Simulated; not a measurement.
# SbHBr₂: a spread of methods and bases

Aim: run SbHBr₂ under a spread of inputs, and see what each costs and gives.

The runs use an electronic-structure code, Gaussian basis; the settings change from run to run.

**1. The molecule**

The geometry comes from an earlier relaxation with PBE0-D4 in a triple-zeta def2 set; it is a stationary point. Sb takes a core potential in def2 sets; no spin-orbit term is included.

4 atoms, charge 0, spin multiplicity 1.

Atoms are counted from 1 here; the program's logs count them from 0.

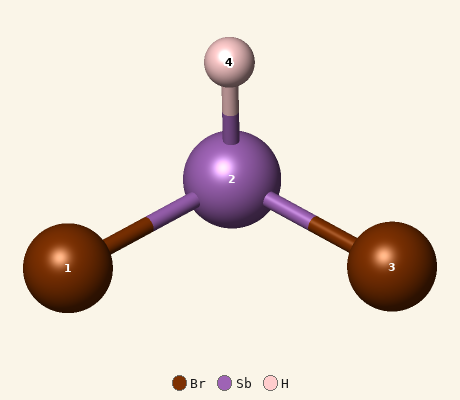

The structure; bromine brown, antimony purple, hydrogen pink; atoms are numbered from 1 in the order of the file.

**2. wPBEh/def2-mTZVPP**

Options: the search for lower states set to light.

Contents of in.yaml:

```yaml
crystal:
  periodic: [false, false, false]
  atoms:
    - {symbol: Br, position_ang: [-2.112981, 0.124431, -0.155439]}
    - {symbol: Sb, position_ang: [0.290393, -0.025519, -0.843268]}
    - {symbol: Br, position_ang: [1.162361, -1.545615, 0.945806]}
    - {symbol: H, position_ang: [0.715827, 1.386404, 0.032600]}
basis:
  gaussian: {orbitals: def2-mTZVPP}
hamiltonian: {xc: {name: wPBEh}}
scf: {lower_state_search: light}
output: {forces: true}
```

The run is started by

```sh
$ dft run in.yaml --threads 2 --pin off --events-out ev --progress --plain --max-ram 4352MiB
```

Standard output (excerpt; [...] marks lines left out):

```text
Functional definition: wPBEh
  name "wPBEh"
  cite "Heyd, Scuseria & Ernzerhof, J. Chem. Phys. 118, 8207 (2003) doi:10.1063/1.1564060"
  cite "Krukau, Vydrov, Izmaylov & Scuseria, J. Chem. Phys. 125, 224106 (2006) doi:10.1063/1.2404663"
  cite "Heyd & Scuseria, J. Chem. Phys. 120, 7274 (2004) doi:10.1063/1.1668634"
  cite "Ernzerhof & Perdew, J. Chem. Phys. 109, 3313 (1998) doi:10.1063/1.476928"
  cite "Perdew, Burke & Ernzerhof, Phys. Rev. Lett. 77, 3865 (1996) doi:10.1103/PhysRevLett.77.3865"
  parent pbe
[...]
1097 factors; integrals over basis functions are off by at most 9.2e-4 eV
68 factors; integrals over basis functions are off by at most 5.7e-7 eV
[...]
mean field -146631.50024024 eV, -5388.6082434284 hartree, gradient 6.1e-5 eV, S^2 0.000000; 0 other end points of the search recorded, 0 dependent functions left out
[...]
reference -146631.50027618 eV, -5388.6082447490 hartree; 47, 47 occupied and 66, 66 virtual orbitals, 1097 factors
Total energy: -146631.50027618 eV, -5388.6082447490 hartree
Atom 0 at    -2.112981     0.124431    -0.155439 Å, force    -0.299620     0.031326     0.074427 eV/Å
Atom 1 at     0.290393    -0.025519    -0.843268 Å, force     0.170191     0.126184    -0.314824 eV/Å
Atom 2 at     1.162361    -1.545615     0.945806 Å, force     0.123632    -0.184484     0.216734 eV/Å
Atom 3 at     0.715827     1.386404     0.032600 Å, force     0.005797     0.026974     0.023663 eV/Å
Dipole moment:     0.253101     0.235910    -0.395019 e Å
```

It took 4 s on 2 threads of Arm Neoverse V1, shared host; peak memory 0.36 GiB.

Largest force 0.379 eV/Å, dipole 2.52 D.

**3. PBE-QIDH/def2-mTZVPP**

Set apart from the defaults: charge +1, multiplicity 2, atoms shaken by 0.08 Å.

Contents of in.yaml:

```yaml
crystal:
  periodic: [false, false, false]
  atoms:
    - {symbol: Br, position_ang: [-2.033550, -0.093560, -0.137156]}
    - {symbol: Sb, position_ang: [0.225951, -0.125167, -0.811838]}
    - {symbol: Br, position_ang: [1.247083, -1.543334, 0.993711]}
    - {symbol: H, position_ang: [0.631361, 1.364605, 0.061866]}
basis:
  gaussian: {orbitals: def2-mTZVPP}
total_charge: 1
magnetization: {spin_polarized: true, initial_magnetization: 1}
hamiltonian: {xc: {name: PBE-QIDH}}
output: {forces: true}
```

Same command.

Standard output (excerpt; [...] marks lines left out):

```text
Functional definition: PBE-QIDH
  name "PBE-QIDH"
  cite "Brémond, Sancho-García, Pérez-Jiménez & Adamo, J. Chem. Phys. 141, 031101 (2014) doi:10.1063/1.4890314"
  cite "Perdew, Burke & Ernzerhof, Phys. Rev. Lett. 77, 3865 (1996) doi:10.1103/PhysRevLett.77.3865"
[...]
1097 factors; integrals over basis functions are off by at most 6.9e-4 eV
[...]
mean field -146591.21398258 eV, -5387.1277507662 hartree, gradient 6.1e-6 eV, S^2 0.781596; 6 other end points of the search recorded, 0 dependent functions left out
22 core orbitals not correlated: weight in the atoms' cores, before any rotation towards them, 1.000 or more for the frozen orbitals, at most 0.000 for the correlated occupied ones
reference -146591.21399340 eV, -5387.1277511638 hartree; 25, 24 occupied and 66, 67 virtual orbitals, 1097 factors
second order -17.98354918 eV of doubles, -0.00000000 eV of singles
[...]
Total energy: -146597.20850979 eV, -5387.3480455780 hartree
Atom 0 at    -2.033550    -0.093560    -0.137156 Å, force    -1.256675    -0.115363     0.019054 eV/Å
Atom 1 at     0.225951    -0.125167    -0.811838 Å, force     1.454027     0.370936     1.643404 eV/Å
Atom 2 at     1.247083    -1.543334     0.993711 Å, force    -0.231605     0.296750    -0.843030 eV/Å
Atom 3 at     0.631361     1.364605     0.061866 Å, force     0.034254    -0.552323    -0.819429 eV/Å
Dipole moment:     0.200960     0.364785    -0.419126 e Å
```

Run time: 29 s. Hardware: 2 threads of Arm Neoverse V1, shared host; peak memory 0.47 GiB.

Largest force 2.225 eV/Å, ⟨S²⟩ 0.782.

**4. SPW92/def2-TZVP**

Set apart from the defaults: the search for lower states set to light.

Contents of in.yaml:

```yaml
crystal:
  periodic: [false, false, false]
  atoms:
    - {symbol: Br, position_ang: [-2.112981, 0.124431, -0.155439]}
    - {symbol: Sb, position_ang: [0.290393, -0.025519, -0.843268]}
    - {symbol: Br, position_ang: [1.162361, -1.545615, 0.945806]}
    - {symbol: H, position_ang: [0.715827, 1.386404, 0.032600]}
basis:
  gaussian: {orbitals: def2-TZVP}
hamiltonian: {xc: {name: SPW92}}
scf: {lower_state_search: light}
output: {forces: true}
```

Launched as before.

Standard output (excerpt; [...] marks lines left out):

```text
Functional definition: SPW92
  name "SPW92"
  cite "Dirac, Proc. Camb. Phil. Soc. 26, 376 (1930) doi:10.1017/S0305004100016108"
  cite "Slater, Phys. Rev. 81, 385 (1951) doi:10.1103/PhysRev.81.385"
  cite "Perdew & Wang, Phys. Rev. B 45, 13244 (1992) doi:10.1103/PhysRevB.45.13244"
[...]
1179 factors; their error is unknown
[...]
mean field -146445.10016998 eV, -5381.7581671928 hartree, gradient 4.8e-5 eV, S^2 0.000000; 0 other end points of the search recorded, 0 dependent functions left out
[...]
reference -146445.10020319 eV, -5381.7581684132 hartree; 47, 47 occupied and 105, 105 virtual orbitals, 1179 factors
Total energy: -146445.10020319 eV, -5381.7581684132 hartree
Atom 0 at    -2.112981     0.124431    -0.155439 Å, force     0.111542     0.006752    -0.026783 eV/Å
Atom 1 at     0.290393    -0.025519    -0.843268 Å, force    -0.111895    -0.227112    -0.011616 eV/Å
Atom 2 at     1.162361    -1.545615     0.945806 Å, force    -0.032802     0.080351    -0.075315 eV/Å
Atom 3 at     0.715827     1.386404     0.032600 Å, force     0.033155     0.140010     0.113715 eV/Å
Dipole moment:     0.231023     0.214394    -0.361982 e Å
```

Wall time 1.6 s (2 threads of Arm Neoverse V1, shared host); peak memory 0.36 GiB.

Largest force 0.253 eV/Å, dipole 2.31 D.

**5. B97/x2c-TZVPPall**

Set apart from the defaults: high accuracy, the search for lower states set to off.

Edit in.yaml of step 4 so:

```diff
@@ -8,5 +8,6 @@
 basis:
-  gaussian: {orbitals: def2-TZVP}
-hamiltonian: {xc: {name: SPW92}}
-scf: {lower_state_search: light}
+  gaussian: {orbitals: x2c-TZVPPall}
+hamiltonian: {xc: {name: B97}}
+accuracy: high
+scf: {lower_state_search: off}
 output: {forces: true}
```

Launched as before.

Standard output (excerpt; [...] marks lines left out):

```text
Functional definition: B97
  name "B97"
  cite "Becke, J. Chem. Phys. 107, 8554 (1997) doi:10.1063/1.475007"
[...]
      + integral(e_c_pw_opposite_spin*poly(b97_u_opposite, cos0, cos1, cos2))
[...]
2585 factors; integrals over basis functions are off by at most 1.9e-8 eV
[...]
mean field -318202.87526618 eV, -11693.7399803767 hartree, gradient 1.1e-8 eV, S^2 0.000000; 0 other end points of the search recorded, 0 dependent functions left out
[...]
reference -318202.87526778 eV, -11693.7399804355 hartree; 61, 61 occupied and 109, 109 virtual orbitals, 2585 factors
Total energy: -318202.87526778 eV, -11693.7399804355 hartree
Relativity: scalar
Atom 0 at    -2.112981     0.124431    -0.155439 Å, force    -0.212763     0.018511     0.036713 eV/Å
Atom 1 at     0.290393    -0.025519    -0.843268 Å, force     0.089770     0.039962    -0.206391 eV/Å
Atom 2 at     1.162361    -1.545615     0.945806 Å, force     0.092922    -0.137353     0.139492 eV/Å
Atom 3 at     0.715827     1.386404     0.032600 Å, force     0.030071     0.078881     0.030187 eV/Å
Dipole moment:     0.234080     0.207976    -0.380809 e Å
Checks for a lower state left out: stability, starts, cluster_reference, orbital_swaps, neighbouring_geometries, increment
```

Run time: 32 s. Hardware: 2 threads of Arm Neoverse V1, shared host; peak memory 0.81 GiB.

Largest force 0.229 eV/Å, dipole 2.37 D.

**6. BCCD(T)/def2-mTZVP**

Options: correlated electrons set to all, 2 DIIS vectors.

Edit in.yaml of step 5 so:

```diff
@@ -8,6 +8,4 @@
 basis:
-  gaussian: {orbitals: x2c-TZVPPall}
-hamiltonian: {xc: {name: B97}}
-accuracy: high
-scf: {lower_state_search: off}
-output: {forces: true}
+  gaussian: {orbitals: def2-mTZVP}
+hamiltonian: {xc: {name: HF}}
+correlation: {method: bccd_t, electrons: all, diis_vectors: 2}
```

Same command.

Standard output (excerpt; [...] marks lines left out):

```text
Functional definition: HF
  name "HF"
  cite "Fock, Z. Phys. 61, 126 (1930) doi:10.1007/BF01340294"
  parent pbe
[...]
1087 factors; integrals over basis functions are off by at most 2.8e-4 eV
[...]
mean field -146526.16897957 eV, -5384.7373909947 hartree, gradient 1.9e-6 eV, S^2 0.000000; 0 other end points of the search recorded, 0 dependent functions left out
reference -146526.16897957 eV, -5384.7373909947 hartree; 47, 47 occupied and 64, 64 virtual orbitals, 1087 factors
second order -20.54691236 eV of doubles, -0.00000000 eV of singles
cycle   1  -19.86586853 eV  change    6.8e-1 eV  update   9.2e-2
[...]
cycle  10  -20.42751420 eV  change    5.9e-5 eV  update   4.0e-5
perturbative correction -0.67122849 eV, -0.0246671921 hartree
Total energy: -146547.26772226 eV, -5385.5127554873 hartree
```

Wall time 45 s (2 threads of Arm Neoverse V1, shared host); peak memory 0.96 GiB.

**7. wB97X-V/def2-mTZVPP**

Options: coordinates scaled by 0.92.

Contents of in.yaml:

```yaml
crystal:
  periodic: [false, false, false]
  atoms:
    - {symbol: Br, position_ang: [-1.943943, 0.114476, -0.143003]}
    - {symbol: Sb, position_ang: [0.267162, -0.023478, -0.775806]}
    - {symbol: Br, position_ang: [1.069373, -1.421966, 0.870142]}
    - {symbol: H, position_ang: [0.658560, 1.275491, 0.029992]}
basis:
  gaussian: {orbitals: def2-mTZVPP}
hamiltonian: {xc: {name: wB97X-V}}
output: {forces: true}
```

The command is unchanged.

Standard output (excerpt; [...] marks lines left out):

```text
Functional definition: wB97X-V
  name "wB97X-V"
  cite "Mardirossian & Head-Gordon, Phys. Chem. Chem. Phys. 16, 9904 (2014) doi:10.1039/C3CP54374A"
  cite "Becke, J. Chem. Phys. 107, 8554 (1997) doi:10.1063/1.475007"
  cite "Vydrov & Van Voorhis, J. Chem. Phys. 133, 244103 (2010) doi:10.1063/1.3521275"
[...]
      + integral(e_c_pw_opposite_spin*poly(b97_u_opposite, cos0, cos1)) + vv10(b, c)
1097 factors; integrals over basis functions are off by at most 9.0e-4 eV
256 factors; integrals over basis functions are off by at most 1.5e-5 eV
[...]
mean field -146634.16668212 eV, -5388.7062333600 hartree, gradient 6.9e-5 eV, S^2 0.000000; 0 other end points of the search recorded, 0 dependent functions left out
[...]
reference -146634.16668044 eV, -5388.7062332981 hartree; 47, 47 occupied and 66, 66 virtual orbitals, 1097 factors
Total energy: -146634.16668044 eV, -5388.7062332981 hartree
Atom 0 at    -1.943943     0.114476    -0.143003 Å, force    -3.860225     0.209789     1.022607 eV/Å
Atom 1 at     0.267162    -0.023478    -0.775806 Å, force     1.762111     0.168610    -4.985206 eV/Å
Atom 2 at     1.069373    -1.421966     0.870142 Å, force     1.417701    -2.481343     2.797165 eV/Å
Atom 3 at     0.658560     1.275491     0.029992 Å, force     0.680413     2.102944     1.165435 eV/Å
Dipole moment:     0.173676     0.193102    -0.223710 e Å
```

It took 10 s on 2 threads of Arm Neoverse V1, shared host; peak memory 0.37 GiB.

Largest force 5.290 eV/Å, dipole 1.65 D.

**8. MP2/x2c-TZVPPall**

Set apart from the defaults: the search for lower states set to light.

Contents of in.yaml:

```yaml
crystal:
  periodic: [false, false, false]
  atoms:
    - {symbol: Br, position_ang: [-2.112981, 0.124431, -0.155439]}
    - {symbol: Sb, position_ang: [0.290393, -0.025519, -0.843268]}
    - {symbol: Br, position_ang: [1.162361, -1.545615, 0.945806]}
    - {symbol: H, position_ang: [0.715827, 1.386404, 0.032600]}
basis:
  gaussian: {orbitals: x2c-TZVPPall}
hamiltonian: {xc: {name: HF}}
correlation: {method: mp2}
scf: {lower_state_search: light}
```

Launched as before.

Standard output:

```text
Functional definition: HF
  name "HF"
  cite "Fock, Z. Phys. 61, 126 (1930) doi:10.1007/BF01340294"
  parent pbe
  exchange = exact_x
  correlation = 0
1290 factors; integrals over basis functions are off by at most 7.8e-4 eV
mean field evaluation 1: about -318035.9936 eV, gradient 1.9e1 eV
mean field evaluation 2: about -318036.0726 eV, gradient 1.9e1 eV
mean field evaluation 4: about -318037.3183 eV, gradient 1.9e0 eV
mean field evaluation 8: about -318037.3433 eV, gradient 1.8e-1 eV
mean field evaluation 16: about -318037.3437 eV, gradient 1.8e-6 eV
mean field -318037.34373687 eV, -11687.6568088758 hartree, gradient 1.6e-6 eV, S^2 0.000000; 0 other end points of the search recorded, 0 dependent functions left out
36 core orbitals not correlated: weight in the atoms' cores, before any rotation towards them, 1.000 or more for the frozen orbitals, at most 0.000 for the correlated occupied ones
reference -318037.34373687 eV, -11687.6568088758 hartree; 25, 25 occupied and 109, 109 virtual orbitals, 1290 factors
second order -25.00885206 eV of doubles, -0.00000000 eV of singles
Total energy: -318062.35258893 eV, -11688.5758672372 hartree
Relativity: scalar
```

It took 7 s on 2 threads of Arm Neoverse V1, shared host; peak memory 0.52 GiB.

**9. B3LYP5/def2-mTZVP**

Edit in.yaml of step 8 so:

```diff
@@ -8,5 +8,4 @@
 basis:
-  gaussian: {orbitals: x2c-TZVPPall}
-hamiltonian: {xc: {name: HF}}
-correlation: {method: mp2}
-scf: {lower_state_search: light}
+  gaussian: {orbitals: def2-mTZVP}
+hamiltonian: {xc: {name: B3LYP5}}
+output: {forces: true}
```

Same command.

Standard output (excerpt; [...] marks lines left out):

```text
Functional definition: B3LYP5
  name "B3LYP5"
  cite "Stephens, Devlin, Chabalowski & Frisch, J. Phys. Chem. 98, 11623 (1994) doi:10.1021/j100096a001"
  cite "Becke, Phys. Rev. A 38, 3098 (1988) doi:10.1103/PhysRevA.38.3098"
  cite "Lee, Yang & Parr, Phys. Rev. B 37, 785 (1988) doi:10.1103/PhysRevB.37.785"
  cite "Vosko, Wilk & Nusair, Can. J. Phys. 58, 1200 (1980) doi:10.1139/p80-159"
[...]
1087 factors; integrals over basis functions are off by at most 2.8e-4 eV
[...]
mean field -146642.19550338 eV, -5389.0012870990 hartree, gradient 5.4e-5 eV, S^2 0.000000; 0 other end points of the search recorded, 0 dependent functions left out
[...]
reference -146642.19573334 eV, -5389.0012955501 hartree; 47, 47 occupied and 64, 64 virtual orbitals, 1087 factors
Total energy: -146642.19573334 eV, -5389.0012955501 hartree
Atom 0 at    -2.112981     0.124431    -0.155439 Å, force    -0.606347     0.052214     0.133750 eV/Å
Atom 1 at     0.290393    -0.025519    -0.843268 Å, force     0.299048     0.167122    -0.635990 eV/Å
Atom 2 at     1.162361    -1.545615     0.945806 Å, force     0.250155    -0.384503     0.421725 eV/Å
Atom 3 at     0.715827     1.386404     0.032600 Å, force     0.057145     0.165167     0.080516 eV/Å
Dipole moment:     0.251620     0.217733    -0.418178 e Å
```

It took 3.6 s on 2 threads of Arm Neoverse V1, shared host; peak memory 0.36 GiB.

Largest force 0.722 eV/Å, dipole 2.57 D.

**10. r2SCAN50/def2-SVPD**

Options: multiplicity 3, atoms shaken by 0.03 Å, a point charge of 0.50 e beside it, D3(BJ) dispersion.

Contents of in.yaml:

```yaml
crystal:
  periodic: [false, false, false]
  atoms:
    - {symbol: Br, position_ang: [-2.099414, 0.101619, -0.195783]}
    - {symbol: Sb, position_ang: [0.290100, -0.001138, -0.813112]}
    - {symbol: Br, position_ang: [1.147177, -1.559445, 0.925268]}
    - {symbol: H, position_ang: [0.745466, 1.384723, 0.037286]}
basis:
  gaussian: {orbitals: def2-SVPD, point_charges: [{charge: 0.50, position_ang: [3.837, -0.166, -0.102]}]}
magnetization: {spin_polarized: true, initial_magnetization: 2}
hamiltonian: {xc: {name: r2SCAN50}, dispersion: d3bj}
```

Launched as before.

Standard output (excerpt; [...] marks lines left out):

```text
Warning: the engine holds no damping parameters fitted to this dispersion correction and functional, so the run takes those fitted to r2scan50 beside the three-body term, which d3bj leaves out (hamiltonian.dispersion, under Limitations)
Functional definition: r2SCAN50
  name "r2SCAN50"
  cite "Bursch, Neugebauer, Ehlert & Grimme, J. Chem. Phys. 156, 134105 (2022) doi:10.1063/5.0086040"
  cite "Furness, Kaplan, Ning, Perdew & Sun, J. Phys. Chem. Lett. 11, 8208 (2020) doi:10.1021/acs.jpclett.0c02405"
  cite "Furness, Kaplan, Ning, Perdew & Sun, J. Phys. Chem. Lett. 11, 9248 (2020) doi:10.1021/acs.jpclett.0c03077"
  parent r2scan
[...]
1280 factors; integrals over basis functions are off by at most 2.9e-4 eV
[...]
mean field -146628.17652229 eV, -5388.4860990464 hartree, gradient 1.3e-5 eV, S^2 2.011637; 6 other end points of the search recorded, 0 dependent functions left out
reference -146628.17654423 eV, -5388.4860998527 hartree; 48, 46 occupied and 74, 76 virtual orbitals, 1280 factors
Total energy: -146628.23157962 eV, -5388.4881223659 hartree
```

Run time: 40 s. Hardware: 2 threads of Arm Neoverse V1, shared host; peak memory 0.65 GiB.

⟨S²⟩ 2.012.

**11. The runs in one table**

| level | charge | multiplicity | geometry | functions | energy (eV) | time |
| --- | --- | --- | --- | --- | --- | --- |
| wPBEh/def2-mTZVPP | 0 | 1 | relaxed | 113 | -146631.500 | 4 s |
| PBE-QIDH/def2-mTZVPP | 1 | 2 | shaken | 113 | -146597.209 | 29 s |
| SPW92/def2-TZVP | 0 | 1 | relaxed | 152 | -146445.100 | 1.6 s |
| B97/x2c-TZVPPall | 0 | 1 | relaxed | 170 | -318202.875 | 32 s |
| BCCD(T)/def2-mTZVP | 0 | 1 | relaxed | 111 | -146547.268 | 45 s |
| wB97X-V/def2-mTZVPP | 0 | 1 | scaled | 113 | -146634.167 | 10 s |
| MP2/x2c-TZVPPall | 0 | 1 | relaxed | 170 | -318062.353 | 7 s |
| B3LYP5/def2-mTZVP | 0 | 1 | relaxed | 111 | -146642.196 | 3.6 s |
| r2SCAN50/def2-SVPD | 0 | 3 | shaken, point charge | 122 | -146628.232 | 40 s |

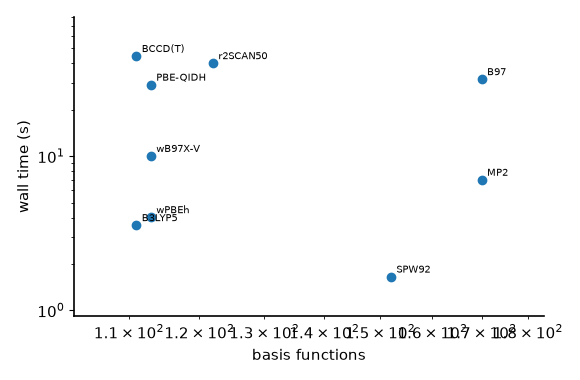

Wall time against the number of basis functions (shared host).

**12. Summary of results**

| quantity | value |
| --- | --- |
| runs | 9 |
| quickest | SPW92/def2-TZVP, 1.6 s |
| slowest | BCCD(T)/def2-mTZVP, 45 s |
| spread of total energies, same state and geometry | 171757.8 eV |
| dipole, same state and geometry | 2.31 to 2.57 D |

**Reading.** Run time spans a factor of 27, from SPW92/def2-TZVP to BCCD(T)/def2-mTZVP. The jobs differ in tasks and options as well as level. The totals spread over 171758 eV; they can't be compared across methods or bases. Some of these runs are scalar-relativistic and others not, which shifts the totals of all-electron atoms past neon by eV; core potentials, where a basis has them, take the core out of the total altogether. At the PBE0-D4/def2-TZVP geometry and in the same state, runs without warnings or point charges leave forces up to 0.72 eV/Å (B3LYP5/def2-mTZVP), against 5.3 eV/Å where the atoms were moved. At that geometry and state the dipole changes by 11 % between the lowest and highest value.
